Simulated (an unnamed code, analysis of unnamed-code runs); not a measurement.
## Where V_Cl (site 2) puts its levels in the gap of AlCl3 (C2/m)

Wanted: the transition levels of a vacancy in AlCl3 (C2/m), from a cell of 32 host atoms with 1 Cl taken out.

Calculated with the unnamed code; place-levels on PBEsol runs: charge-transition levels and formation energies with image-charge correction and potential alignment at the atomic sites.

### Step 1. The starting structure

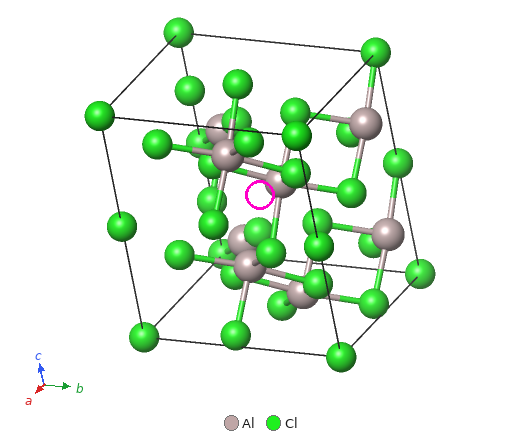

The starting structure, seen slightly off an axis (aluminium light grey, chlorine green). A ring marks the centre wherever it is empty. Bonds to atoms that aren't drawn are left out. Some periodic images of atoms are drawn too.

The cell holds 31 atoms: 8 Al and 23 Cl. Its edges and angles: a = 12.201 Å, b = 7.477 Å, c = 11.866 Å, α = 74.4°, β = 49.4°, γ = 69.5°. It derives from AlCl3 (space group C2/m). Nearest the centre at fractional (0.358, 0.431, 0.822): Al4 at 2.32 Å, Al6 at 2.32 Å, Cl31 at 3.14 Å, Cl10 at 3.30 Å, Cl9 at 3.30 Å, Cl24 at 3.30 Å, Cl27 at 3.30 Å, Cl18 at 3.41 Å.

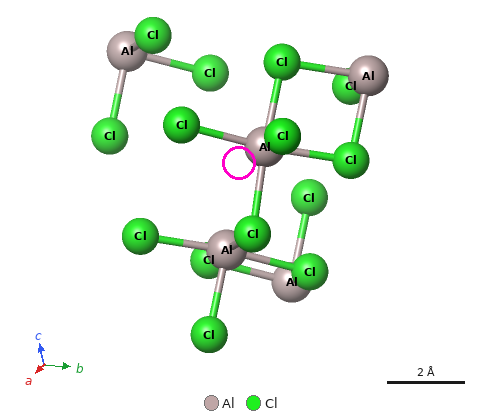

The atoms within 5 Å of the centre. A ring marks the centre wherever it is empty.

The host's dielectric constants go in as inputs: (3.40, 3.40, 3.03) for the electrons alone, (6.45, 6.46, 3.66) with the ions, computed on the host (DFPT, PBEsol, on the LDA cell), and a cell off the functional's own equilibrium shifts the ionic part.

The cell's shortest repeat is 7.5 Å.

### Step 2. What was run first

A transition level is the Fermi level at which two charge states cost the same, so each charge needs its own total energy, at its own relaxed structure.

Each atom starts 0.08 Å or so off its site in a random direction. Forces are taken at the zone centre alone. The cell holds 1 electron fewer than the neutral one, with a uniform background that keeps it neutral on the whole.

The sampling was tested on the host first: at the k-points planned (1x1x1 Gamma-centred) its energy lies 0.035 eV an atom from the dense-mesh value, so the final energies take a denser sampling.

One state's input; the others differ in charge, spin, start and seed, and in occupations where the table says so.

The input, qp1.relax_smeared/input.yaml:

```yaml
crystal:
  lattice:
    - [-1.9059097, 10.27623685, 6.29588]
    - [4.02775099, 0.0, 6.29943019]
    - [5.93366069, 10.27623685, 0.00355019]
  atoms:
    - { symbol: Al, position: [0.08331637, 0.91668363, 0.08331637] }
    - { symbol: Al, position: [0.08331637, 0.91668363, 0.58331637] }
    - { symbol: Al, position: [0.58331637, 0.41668363, 0.08331637] }
    - { symbol: Al, position: [0.58331637, 0.41668363, 0.58331637] }
    - { symbol: Al, position: [0.41668363, 0.58331637, 0.41668363] }
    - { symbol: Al, position: [0.41668363, 0.58331637, 0.91668363] }
    - { symbol: Al, position: [0.91668363, 0.08331637, 0.41668363] }
    - { symbol: Al, position: [0.91668363, 0.08331637, 0.91668363] }
    - { symbol: Cl, position: [0.49856058, 0.29035388, 0.00143942] }
    - { symbol: Cl, position: [0.49856058, 0.29035388, 0.50143942] }
    - { symbol: Cl, position: [0.99856058, 0.79035388, 0.00143942] }
    - { symbol: Cl, position: [0.99856058, 0.79035388, 0.50143942] }
    - { symbol: Cl, position: [0.00143942, 0.20964612, 0.49856058] }
    - { symbol: Cl, position: [0.00143942, 0.20964612, 0.99856058] }
    - { symbol: Cl, position: [0.50143942, 0.70964612, 0.49856058] }
    - { symbol: Cl, position: [0.50143942, 0.70964612, 0.99856058] }
    - { symbol: Cl, position: [0.32165125, 0.88925777, 0.35800326] }
    - { symbol: Cl, position: [0.32165125, 0.88925777, 0.85800326] }
    - { symbol: Cl, position: [0.82165125, 0.38925777, 0.35800326] }
    - { symbol: Cl, position: [0.82165125, 0.38925777, 0.85800326] }
    - { symbol: Cl, position: [0.35800326, 0.43108772, 0.32165125] }
    - { symbol: Cl, position: [0.35800326, 0.43108772, 0.82165125] }
    - { symbol: Cl, position: [0.85800326, 0.93108772, 0.32165125] }
    - { symbol: Cl, position: [0.85800326, 0.93108772, 0.82165125] }
    - { symbol: Cl, position: [0.17834875, 0.61074223, 0.14199674] }
    - { symbol: Cl, position: [0.17834875, 0.61074223, 0.64199674] }
    - { symbol: Cl, position: [0.67834875, 0.11074223, 0.14199674] }
    - { symbol: Cl, position: [0.67834875, 0.11074223, 0.64199674] }
    - { symbol: Cl, position: [0.14199674, 0.06891228, 0.17834875] }
    - { symbol: Cl, position: [0.14199674, 0.06891228, 0.67834875] }
    - { symbol: Cl, position: [0.64199674, 0.56891228, 0.17834875] }
    - { symbol: Cl, position: [0.64199674, 0.56891228, 0.67834875] }
  supercell: [1, 1, 1]
  defects: [{ vacancy: 21 }]
total_charge: 1
basis:
  ecutwfc: 420
  xc_grid: 2
hamiltonian:
  xc: pbesol
kpoints:
  mp_grid: { grid: [1, 1, 1] }
scf:
  occupations: { method: fermi_dirac, width: 0.01 }
  max_iter: 100
output:
  forces: true
  charged_corrections: { epsilon: [3.4, 3.4, 3.03], static_epsilon: [6.45, 6.46, 3.66] }
relax:
  f_tol: 0.01
  max_steps: 80
  random_displacement: { amplitude: 0.08, seed: 7 }
checkpoint:
  write: "../qp1.relax_smeared.run"
  compress: false
  write_wavefunctions: true
  write_every: 100000
```

On the command line:

```sh
dft run input.yaml --threads 4 --pin off --max-ram 7536MiB --backend cpu --events-out ev --progress --plain --runs-dir out
```

Defect states can disperse in a cell of this size, so the energy is taken again at a 2×2×2 shifted mesh, on the relaxed structure.

The run of this state that the levels use, under PBEsol:

The input, qp1.point/input.yaml:

```yaml
crystal:
  checkpoint: "../qp1.relax_smeared.run"
  host: checkpoint
total_charge: 1
basis:
  ecutwfc: 420
  xc_grid: 2
hamiltonian:
  xc: pbesol
kpoints:
  mp_grid: { grid: [2, 2, 2], shift: [0.5, 0.5, 0.5] }
scf:
  occupations: { method: fermi_dirac, width: 0.01 }
  max_iter: 100
output:
  forces: true
  eigenvalues: true
  charged_corrections:
    epsilon: [3.4, 3.4, 3.03]
    static_epsilon: [6.45, 6.46, 3.66]
    defect_position: [0.358003, 0.431088, 0.821651]
  eigenstates: { localisation: true }
  populations: true
  band_densities: [{ bands: [v1, v1] }, { bands: [c1, c1] }]
  write_density: true
  write_potential: true
  volumetric_format: npy
  elf: true
checkpoint:
  read: "../qp1.relax_smeared.run"
  write: "../qp1.point.run"
  compress: false
  write_wavefunctions: false
  write_every: 100000
```

Relaxations under PBEsol at the zone centre alone; times on 4 threads of Intel Xeon Platinum 8488C (Sapphire Rapids), shared host:

| charge | moment (μB) | occupations | outcome | steps | largest displacement against the far atoms (Å) | time |
| --- | --- | --- | --- | --- | --- | --- |
| +1 | 0 | fermi-dirac | converged | 7 | 0.38 | 8.7 s |
| 0 | 1 | fermi-dirac | converged | 7 | 0.26 | 19 s |

Single points under PBEsol at a 2×2×2 shifted mesh; times on 4 threads of Intel Xeon Platinum 8488C (Sapphire Rapids), shared host:

| charge | moment (μB) | occupations | outcome | time |
| --- | --- | --- | --- | --- |
| +1 | 0 | fermi-dirac | converged | 13 s |
| 0 | 1 | fermi-dirac | converged | 29 s |

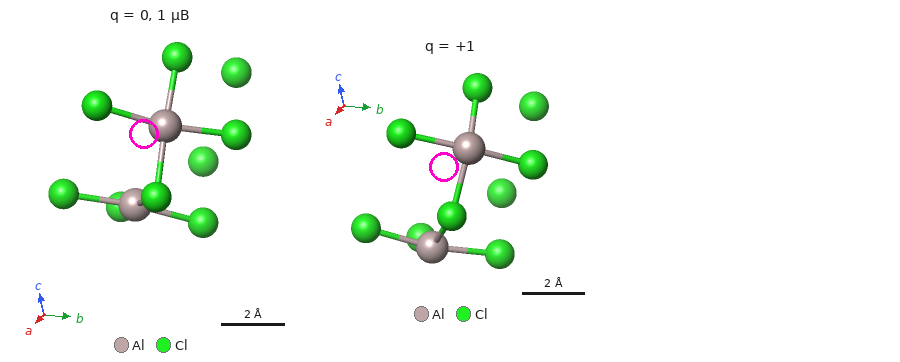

The structures near the centre after relaxation with PBEsol, by charge. A ring marks the centre wherever it is empty. Bonds to atoms that aren't drawn are left out.

Distances (Å) from the ideal centre to the nearest atoms after relaxation with PBEsol:

| charge | moment (μB) | 1. | 2. | 3. | 4. | 5. | 6. |
| --- | --- | --- | --- | --- | --- | --- | --- |
| 0 | 1 | Al 2.31 | Al 2.33 | Cl 3.04 | Cl 3.05 | Cl 3.27 | Cl 3.29 |
| +1 | 0 | Al 2.66 | Al 2.67 | Cl 2.75 | Cl 3.10 | Cl 3.16 | Cl 3.29 |

### Step 3. place-levels, PBEsol

A charged cell interacts with its images and the background, and its potential has another zero than the host's. place-levels removes the first by a point-charge model, screened by the static dielectric constant since the ions have relaxed around the charge, and the second by comparing potentials at atoms far from the defect.

The host is a run of the defect-free crystal in the same cutoffs, grids and k-points, so that basis and sampling errors cancel in part in the differences. Its band edges come from a run of the primitive cell that searches the zone for them. The host is run in a cell of 16 atoms on a matching mesh. Chemical potentials are energies per atom of Cl (Cl2 molecule), run with the same functional and cutoff.

The input, levels.point.yaml:

```yaml
host:
  run: host.point.run
  levels_from: { run: edges.point.run }
states: [qp1.point.run, q0_M1.point.run]
geometry_from:
  qp1.point.run: qp1.relax_smeared.run
  q0_M1.point.run: q0_M1.relax_smeared.run
  host.point.run: host.relax.run
chemical_potentials:
  Cl:
    energy: -1060.711994
    dataset: "<sha256 of the dataset>"
epsilon: [3.4, 3.4, 3.03]
static_epsilon: [6.45, 6.46, 3.66]
vertical:
  - { from: qp1.point.run, to: qp1.point_neutral.run }
```

On the command line:

```sh
dft place-levels levels.point.yaml -- --threads 4 --pin off --max-ram 7536MiB
```

Numbers of over 12 decimals in the logs are rounded to 6 here.

What it wrote:

```text
[... repeated set-up lines and file paths are left out, and long positions are rounded to six places ...]
(+1/0) 3.722 eV above the valence edge, 1.635 eV under the conduction edge
formation energy of charge +1: +0.263 eV with the Fermi level at the valence edge
formation energy of charge 0: +3.985 eV with the Fermi level at the valence edge
vertical +1 to 0: no energy, since no alignment is typed
  the change from vertical[0].from (qp1.point.run) to vertical[0].to (qp1.point_neutral.run): by its potential at epsilon [3.4, 3.4, 3.03] it stands at 0.471 0.496 0.749, with an rms radius of about 2.9 Å (1.5 1.3 2.1 Å across the planes of the cell's [...]
  edges by pbesol of host.levels_from (edges.point.run), its mesh sampled to repeats of 32.89 Å (the valence edge +0.079 eV and the conduction edge -0.125 eV from those of the host's own run), gap 5.357 eV; the host is sampled to repeats of 20.10 Å
  the defect's cells are sampled to repeats of 20.10 Å, like sampling
  charge +1: -28645.3152 eV with its correction of +0.059 eV, at epsilon [6.45, 6.46, 3.66], aligned at sites: -0.3604 eV, mean over 20 atomic sites at or beyond 3.74 Å from the host's site at [0.3587, 0.4320, 0.8208] by the defect at [0.3580, 0.4311, [...]
  charge 0: +0.000 eV for its dipole among its images, +0.000 omitted
  of states[0] (qp1.point.run): it parts from the run at its places by a charge that spreads by about 2.1 Å along one vector (1.6 Å or more is wide), by its potential at epsilon [3.4, 3.4, 3.03], taken for that of held ions (one typed too small widens it), [...]
  of states[1] (q0_M1.point.run): its sublattices stand up to 0.0386 Å off the host's, which by the two runs' forces adds about -0.03 eV to its energy against the host's, and moves the band edges: relax the crystal first, and build the cells on it; [...]
  of vertical[0].from (qp1.point.run): its displacements don't fall off away from the defect: farther atoms stand 0.075 Å off the host's places. [...]
  vertical[0].to (qp1.point_neutral.run): levels filled in part (TS 0.003 eV): its energy is of no whole electron's
  of vertical[0].to (qp1.point_neutral.run): its displacements don't fall off away from the defect: farther atoms stand 0.075 Å off the host's places. [...]
```

Run time: 0.16 s. Hardware: 4 threads of Intel Xeon Platinum 8488C (Sapphire Rapids), shared host.

Levels between the charges placed, in eV above the valence top:

|  | gap (eV) | (+1/0) |
| --- | --- | --- |
| PBEsol | 5.36 | 3.72 |

Corrections by state:

| charge | moment (μB) | image terms and alignment (eV) | band filling (eV) | ε used | over the lowest of its charge, as the program ranks them, band filling apart (eV) |
| --- | --- | --- | --- | --- | --- |
| +1 | 0.0 | 0.059 | - | principal values (3.66, 6.45, 6.46) | 0.000 |
| 0 | 1.0 | 0.000 | - | - | 0.000 |

The charged structures listed were also run neutral, and place-levels reads from each pair, by the potential or the spins, how wide the charge is by which they differ; that can be the carrier of either run.

| charge | rms radius (Å) | spread where it is widest against the cell (Å) | wide from (Å) | reading |
| --- | --- | --- | --- | --- |
| +1 | 2.9 | 2.15 | 1.56 | wide |

The neutral runs of these pairs need not share the spin of the lowest neutral state, and very wide values only mean spread over the cell.

From the program's caveats on the states, each cut to its opening words:

- charge +1: it parts from the run at its places by a charge that spreads by about 2.1 Å along one vector (1.6 Å or more is wide), by its potential at epsilon [3.4, 3.4, [...]
- charge +1: the far atoms show a dipole or second moment of the defect's charge, for which the correction takes or leaves out 0.115 eV: further moments aren't read, and [...]
- charge +1: its sublattices stand up to 0.0555 Å off the host's, which by the two runs' forces adds about +0.03 eV to its energy against the host's, and moves the band [...]
- charge +1: its displacements don't fall off away from the defect: farther atoms stand 0.075 Å off the host's places
- charge 0 (1 μB): its sublattices stand up to 0.0386 Å off the host's, which by the two runs' forces adds about -0.03 eV to its energy against the host's, and moves the band [...]
- charge 0 (1 μB): its displacements don't fall off away from the defect: farther atoms stand 0.054 Å off the host's places

The host's formation energy from the elements is -1.610 eV per atom; it sets how far the chemical potentials can move.

Limit set by the element alone; other compounds of these elements are not counted. Chemical potentials from the elements' reference states: Al 0.00 eV, Cl -2.15 eV. Formation energy by charge state (Al-rich; gap 5.36 eV):

| charge | at valence top (eV) | at conduction bottom (eV) | correction included (eV) |
| --- | --- | --- | --- |
| +1 | -1.88 | 3.47 | 0.06 |
| 0 | 1.84 | 1.84 | 0.00 |

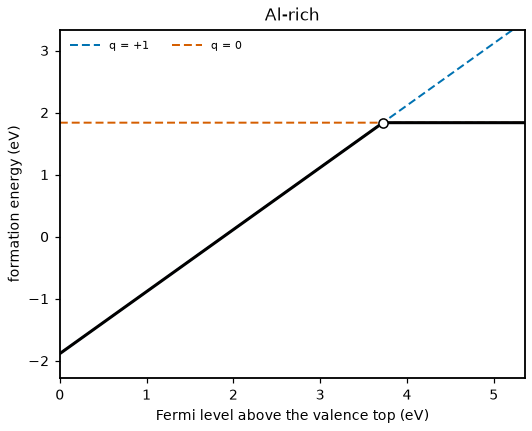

Formation energy against Fermi level; the thick line follows the lowest charge state and circles mark the transition levels.

Limit set by the element alone; other compounds of these elements are not counted. Chemical potentials from the elements' reference states: Cl 0.00 eV, Al -6.44 eV. Formation energy by charge state (Cl-rich; gap 5.36 eV):

| charge | at valence top (eV) | at conduction bottom (eV) | correction included (eV) |
| --- | --- | --- | --- |
| +1 | 0.26 | 5.62 | 0.06 |
| 0 | 3.98 | 3.98 | 0.00 |

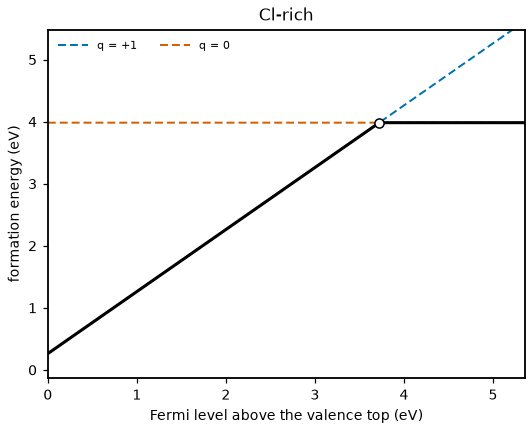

Formation energy against Fermi level; the thick line follows the lowest charge state and circles mark the transition levels.

The charge transition levels (eV, zero at the valence-band top of the host):

|  | conduction bottom | valence top |
| --- | --- | --- |
| V_Cl2 | 5.36 | 0.00 |

|  | level | energy (eV) |
| --- | --- | --- |
| V_Cl2 | (+1/0) | 3.72 |

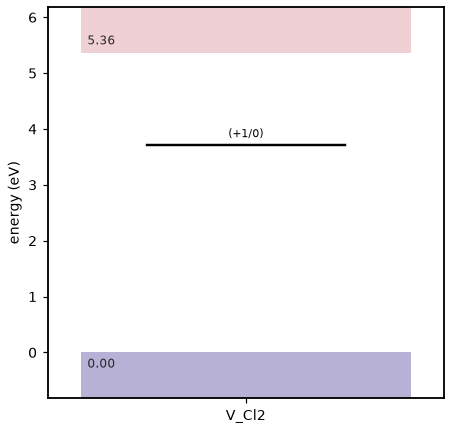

Charge transition levels. Shaded: valence and conduction bands.

### Step 4. The same at the relaxations' own k-points

The relaxations' own energies give the levels at their sampling, for comparison.

The input, levels.relax_mesh.yaml:

```yaml
host:
  run: host.relax.run
  levels_from: { run: edges.relax.run }
states: [qp1.relax_smeared.run, q0_M1.relax_smeared.run]
chemical_potentials:
  Cl:
    energy: -1060.711994
    dataset: "<sha256 of the dataset>"
```

On the command line:

```sh
dft place-levels levels.relax_mesh.yaml -- --threads 4 --pin off --max-ram 7536MiB
```

What it wrote:

```text
(+1/0) 3.697 eV above the valence edge, 1.660 eV under the conduction edge
formation energy of charge +1: +0.134 eV with the Fermi level at the valence edge
formation energy of charge 0: +3.832 eV with the Fermi level at the valence edge
  edges by pbesol of host.levels_from (edges.relax.run), its mesh sampled to repeats of 32.89 Å (the valence edge -0.033 eV and the conduction edge -0.024 eV from those of the host's own run), gap 5.357 eV; the host is sampled to repeats of 7.48 Å
[... the lines on each state left out ...]
```

Elapsed: 0.08 s, on 4 threads.

Levels between neighbouring charges, in eV above the valence top:

|  | gap (eV) | (+1/0) |
| --- | --- | --- |
| the zone centre alone | 5.36 | 3.70 |
| a 2×2×2 shifted mesh | 5.36 | 3.72 |

Going from the zone centre alone to a 2×2×2 shifted mesh moves the levels that carry no band-filling term by up to 0.02 eV and formation energies against the elements by up to 0.15 eV.

### Step 5. Outcome

```json
{
  "gap of the host": "5.36 eV (PBEsol)",
  "level (plus 1/0)": "3.72 eV above the valence top",
  "lowest of the charges placed, just above the valence top (0.02 eV)": "+1",
  "lowest of the charges placed, just below the conduction bottom (0.02 eV)": "0",
  "lowest formation energy at mid-gap of the charges run, Al-rich": "0.79 eV",
  "lowest formation energy at mid-gap of the charges run, Cl-rich": "2.94 eV"
}
```

In words: Of the charges placed (0 and +1), the lowest changes at 3.72 eV (+1/0) above the valence top, in a gap of 5.36 eV. Charges above +1 and below 0 were not placed, so these runs say nothing of levels that involve them. States placed: +1 at 0 μB; 0 at 1 μB. Other spin states or structures, where not listed, weren't placed. Going from the zone centre alone to a 2×2×2 shifted mesh moves the levels that carry no band-filling term by up to 0.02 eV and formation energies against the elements by up to 0.15 eV. Keep in mind: the images are only 7.5 Å apart; PBEsol makes the gap too small and tends to spread out bound carriers; where a gas molecule sets a chemical potential or the host's formation energy, its binding is uncorrected.

[Logs are printed without paths, hosts, clocks, repeated set-up lines and the standing remarks that a program may print on its own settings, such as how far it seeks lower states.]

[Hosts, paths, dates, database ids (printed as entryN), source tags and the programs' standing remarks are cut or masked in the printed files.]

[Where a table of states has a column of steps, it counts the stored structures, which are thinned; the runs took as many ionic steps or more.]

[A defect's name tells the site on which it was built; relaxed atoms can leave that site.]

[For some hosts the program warned that the k-mesh of the response run may be too coarse for force constants and the static dielectric constant; such warnings are not shown here.]
